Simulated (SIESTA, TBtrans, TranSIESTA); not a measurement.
# H2 between adatoms on two Pt(111) faces, 3 x 3 cell (relaxed at zero bias, lead layers held): electron transport, part 4 of 4

The experiment to be met: platinum break junctions in hydrogen at 4.2 K show a sharp histogram peak just below 1 G0, assigned to one H2 molecule in the contact (Measurement of the conductance of a hydrogen molecule (2002), arXiv cond-mat/0208407). A study of how the conductance of H2 between adatoms on two Pt(111) faces, 3 x 3 cell (relaxed at zero bias, lead layers held) changes with the level of theory. The current runs along the third cell vector; the first and last atoms are layers of the leads.

SIESTA 5.4.2, TBtrans 5.4.2 and TranSIESTA 5.4.2; PBE, numerical atomic orbitals (SZP), PseudoDojo norm-conserving files converted to PSML; other levels are named step by step (the session's first sound run).

So far, conductance (G₀): step 5 (T(E) at 0 V, case PBE, SZP, periodic) 0.901; step 7 (case basis SZ) 0.971; step 9 (case basis DZP) 0.913; step 11 (LDA PseudoDojo norm-conserving, case functional LDA) 0.906; step 12 (case transverse k mesh 1×1) 0.481.

## Step 14: T(E) at 0 V

This step: PBE, numerical atomic orbitals (SZP), PseudoDojo norm-conserving files converted to PSML; open system by non-equilibrium Green functions (TBtrans 5.4.2).

TBT.fdf reads:

```
TS.Voltage 0 eV
%block TBT.k
  4 0 0 0.0
  0 4 0 0.0
  0 0 1 0.0
%endblock TBT.k
%block TBT.Contour.line
  from -1.02 eV to 1.02 eV
  delta 0.04 eV
  method mid-rule
%endblock TBT.Contour.line
TBT.T.Bulk true
TBT.DOS.Gf true
TBT.T.Eig 5
TBT.Elecs.Eta 0.0001 eV
%include DEV.fdf
```

Command:

```sh
> OMP_NUM_THREADS=1 mpirun -n 8 tbtrans TBT.fdf > open.tbt0.out
```

Output:

```text
[set-up: chosen lines alone; mixer, timer, moment and ruler lines and repeats of a warning are left out throughout]
                           *  WELCOME TO TBtrans  *
reinit: Reading from file TBT.fdf
reinit: System Label: DEV
tbt: Number of transport k-points = 10
tbt: Electronic temperature (reference)             =  300.0000 K
tbt: No applied bias
tbt:           >> Electrodes <<
tbt: >> Left
tbt:   Chemical shift                               =    0.000000 eV
tbt:   Electronic temperature                       =  300.000000 K
tbt:   Electrode self-energy imaginary Eta          =  0.1000E-03 eV
tbt: >> Right
tbt:   Chemical shift                               =    0.000000 eV
tbt:   Electronic temperature                       =  300.000000 K
tbt:   Electrode self-energy imaginary Eta          =  0.1000E-03 eV
ts:              >> TBtrans contour <<
 Left principal cell is perfect!
 Right principal cell is perfect!
Region (22): [A]-device
  [ 28 -- 49 ]
  [ 1 -- 27 ]
  [ 28 -- 31 ]
  [ 50 -- 76 ]
  [ 31 -- 49 ]
Region (2): [TRI] device region
tbt: [memory] sum of electrode and sparse: 32.559 MB
tbt: Estimated file size of DEV.TBT.nc: 1.914 MB
[...]
Currents (ensure entire Fermi function window):
Left -> Right, V [V] / I [A]:  0.00000     V /  0.00000     A
Left -> Right, V [V] / P [W]:  0.00000     V /  0.00000     W
```

Elapsed: 8.2 min, on 8 MPI ranks of Arm Neoverse N1, shared host; peak memory 0.84 GiB.

The run finished with changed settings (negf = true); it serves as a test.

The cycle met its tolerances with 3.3 electrons missing, so this case is not a sound solution and its transmission is not used. The charge balance is the check that shows it.

Side by side:

```
                       quantity  this run  sound run  difference
transmission at the Fermi level   0.89994    0.90440    -0.00445
               conductance (G₀)   0.89236    0.90111    -0.00875
```

## Step 15: Levels compared

This step: transmission of one junction over levels of basis, functional and code, with cost (SIESTA post-processed).

The levels are set side by side. They share one geometry, unless a row names other leads, so they differ by the settings that each row names.

Times from shared hosts; unsound rungs are left out. Ladder, by row:

```
                level  program  T at E_F, sum over listed spins  conductance (G0)  r.m.s. of T(E) from the first row  core-minutes, all zero-bias steps
   PBE, SZP, periodic  TBtrans                           0.9044            0.9011                                  0                              219.6
             basis SZ  TBtrans                           0.9739            0.9715                             0.2008                              109.5
            basis DZP  TBtrans                           0.9122            0.9131                            0.02046                              570.8
       functional LDA  TBtrans                             0.91            0.9056                              0.012                              219.3
transverse k mesh 1×1  TBtrans                           0.4714            0.4815                             0.5234                              160.1
```

1e-10 stands for smaller values and for energies where a level's lead has no channel. The transmission by energy, zero at the Fermi level:

```
energy (eV)  PBE, SZP, periodic  basis SZ  basis DZP  functional LDA  transverse k mesh 1×1
     -1.000               0.428     0.766      0.438           0.446                 0.0793
     -0.920               0.351     0.734      0.314           0.350                  0.141
     -0.800               0.661     0.890      0.698           0.706                  0.190
     -0.760               0.696     0.917      0.642           0.698                  0.298
     -0.720               0.606     0.930      0.574           0.597                  0.420
     -0.600               0.678     0.954      0.665           0.660                  0.751
     -0.520               0.681     0.943      0.654           0.718                  0.864
     -0.400               0.818     0.980      0.818           0.827                   1.02
     -0.360               0.893     0.998      0.896           0.899                  0.924
     -0.320               0.983     0.997      0.979           0.987                  0.911
     -0.280               0.999     0.995      0.996            1.00                  0.899
     -0.200               0.971     0.990      0.963           0.973                  0.858
     -0.120               0.963     0.948      0.951           0.953                  0.774
      0.000               0.904     0.974      0.912           0.910                  0.471
      0.120               0.898     0.995      0.918           0.905                  0.343
      0.200               0.915     0.983      0.933           0.923                  0.292
      0.320               0.936     0.916      0.947           0.938                  0.216
      0.400               0.947     0.881      0.949           0.947                  0.195
      0.480               0.951     0.836      0.946           0.950                  0.191
      0.600               0.952     0.768      0.957           0.953                  0.272
      0.680               0.978     0.752      0.915           0.977                  0.843
      0.720               0.952     0.743      0.905           0.924                  0.530
      0.800               0.901     0.759      0.883           0.898                 0.0145
      0.880               0.881     0.771      0.862           0.878                0.00217
      1.000               0.849     0.764      0.830           0.847                0.00185
```

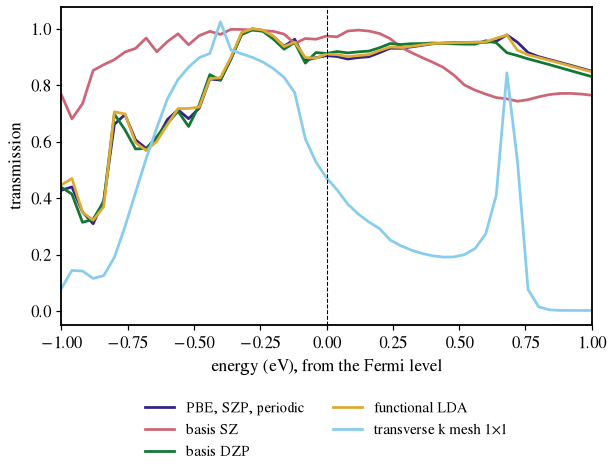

Transmission against energy.

## Step 16: What came out

```json
{
 "conductance, PBE, SZP, periodic": "0.901 G₀",
 "conductance, basis SZ": "0.971 G₀",
 "conductance, basis DZP": "0.913 G₀",
 "conductance, functional LDA": "0.906 G₀",
 "conductance, transverse k mesh 1×1": "0.481 G₀",
 "largest force component left on a free atom in the relaxation shown, at its settings": "0.0421 eV/Å"
}
```

**Reading.** With T(E) at one k-point, a test of sampling and no level, the conductance is 0.481 G0. The conductance is 0.913 G0 by basis DZP and spans 0.901 (PBE, SZP, periodic) to 0.971 G0 (basis SZ) over the 4 levels of the ladder counted here; side tests aren't counted. So the choice hardly matters here. Against the experiment, the case PBE, SZP, periodic gives 0.901 G0, which agrees; 4 of the 5 cases fall between 0.85 and 1 G0. A histogram averages over many geometries, of which this is one. Among rungs that give a conductance the cost spans 110 to 571 core-minutes on shared hosts, where costs within about 30 % count as alike and the number of cycles enters too; among the ladder's rungs the cheapest within 10 % of the conductance by PBE, SZP, periodic is basis SZ, a match at the Fermi level that need not hold over the whole curve. The lower face lies in the electrode layer itself, so the junction's own Hamiltonian is kept there and the leads enter by their self-energies alone. T(E) is not on one transverse mesh throughout (4×4 and 1×1), so differences between cases hold the meshes' errors too. Spin-orbit coupling is left out. Of the session's 20 records, 6 are not shown: repeated electrode runs and relaxations, cycles of the same form as earlier ones, some side tests of settings, or summaries that rest on unsound runs.

[Logs are printed without paths, hosts, clocks, repeated set-up lines and the standing remarks that a program may print on its own settings, such as how far it seeks lower states.]

[Hosts, paths, dates, database ids (printed as entryN), source tags and the programs' standing remarks are cut or masked in the printed files.]

[The hand estimate by Mott's formula is printed only where it lies within 25 % of the full integral.]
